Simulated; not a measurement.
# Structure of AgI

AgI in the cubic space group Fm3̄m, a = 5.900 Å. The picture shows the structure after relaxing cell and atoms with LDA.

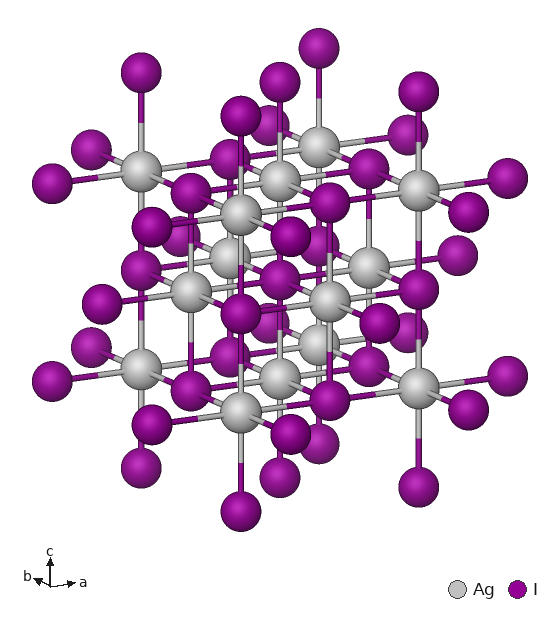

Atoms beyond the cell are drawn where they complete the neighbours of those inside.

**How many I atoms surround each Ag, and how are they arranged?** Six I, at the corners of a regular octahedron, 2.95 Å away.

**And seen from I: to which atoms is it bound?** To six Ag.

**Which formula do these two numbers give?** Each Ag has 6 bonds to I and each I has 6 to Ag, so there is 6/6 = 1 I for each Ag: AgI.

The run says nothing on whether this crystal structure is the stable one.

The run (cell relaxation, LDA, AgI, 2 atoms, k-mesh 10×10×10, cutoff 420 eV) took 7.6 s on 2 threads of Intel Xeon Platinum 8259CL at 2.50GHz (Skylake/Cascade Lake), shared host.
